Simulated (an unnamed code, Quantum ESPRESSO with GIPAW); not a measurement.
# Reading the 11B spectrum of a model substituted crystal

The structure was built from a prototype and need not be the compound's stable phase.

The model is AlB3H12O12, made from AlH3O3: 3 of 4 Al replaced by B at random, relaxed by DFT. Its 11B parameters were calculated by GIPAW (PBE, shifts against BF3·OEt2), field gradients by PAW.

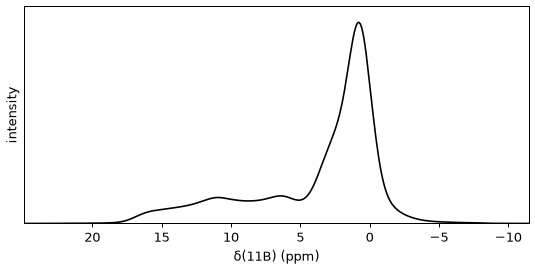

Simulated spectrum: 11B fast MAS, 9.4 T (128.4 MHz), central transition to second order, lines broadened by 1.8 ppm; rigid lattice, with dipolar and J couplings and satellite transitions left out. Well-separated maxima, weaker and overlapping ones left out (ppm: height): 0.8: 1.00.

```csv
line,δ_iso (ppm),|C_Q| (MHz),η_Q
1,17.6,2.31,0.51
2,4.1,1.27,0.34
3,1.3,0.56,0.87
```

Which structural unit stands behind each line?

In the model: B[3]: line 1; B[4]: lines 2, 3. The classes stand apart in shift or in quadrupolar coupling.

| atom | surroundings | further | mean bond (Å) | bridge angle (°) | δ_iso (ppm) |
| --- | --- | --- | --- | --- | --- |
| B2 | B[3] | next 1 B | 1.385 | 131 | 17.6 |
| B3 | B[4] | next 1 Al, 1 B | 1.496 | 135 | 4.1 |
| B4 | B[4] | next 2 Al | 1.487 | 144 | 1.3 |

Higher coordination shields B: the mean shift drops by 15 ppm for each further neighbour, judged on single atoms in some classes. Planar BO3 has the far larger coupling (P_Q 2.4 against 1.0 MHz), which broadens its line and pulls it towards the narrow BO4 line, the more so the weaker the magnet. This is a single arrangement with periodic repeats, not an average over the disorder. The k mesh (2×2×2, shifted) is coarse and was not converged for this cell. The reference line of 11B has a scatter of 0.19 ppm.

Wall times in the study that this comes from, which may hold more runs than are used here (PBE, AlB3H12O12, 28 atoms), on shared hosts:

| program | run | k-mesh | cutoff | hardware | wall time |
| --- | --- | --- | --- | --- | --- |
| unnamed code | SCF and fields at the nuclei | 3×3×3 | 420 eV | 4 threads of Arm Neoverse V2 | 10 s |

Each time is that of one step. Some steps read the files of earlier runs, which need not all be listed here.

[Logs are printed without paths, hosts, clocks, repeated set-up lines and the standing remarks that a program may print on its own settings, such as how far it seeks lower states.]

[Hosts, paths, dates, database ids (printed as entryN), source tags and the programs' standing remarks are cut or masked in the printed files.]

[Where a shifted k mesh is named, it is that of the shielding runs; field gradients and relaxations by the unnamed code can have run on the unshifted mesh.]

[This study's Quantum ESPRESSO runs used a patched development version (8.0dev).]
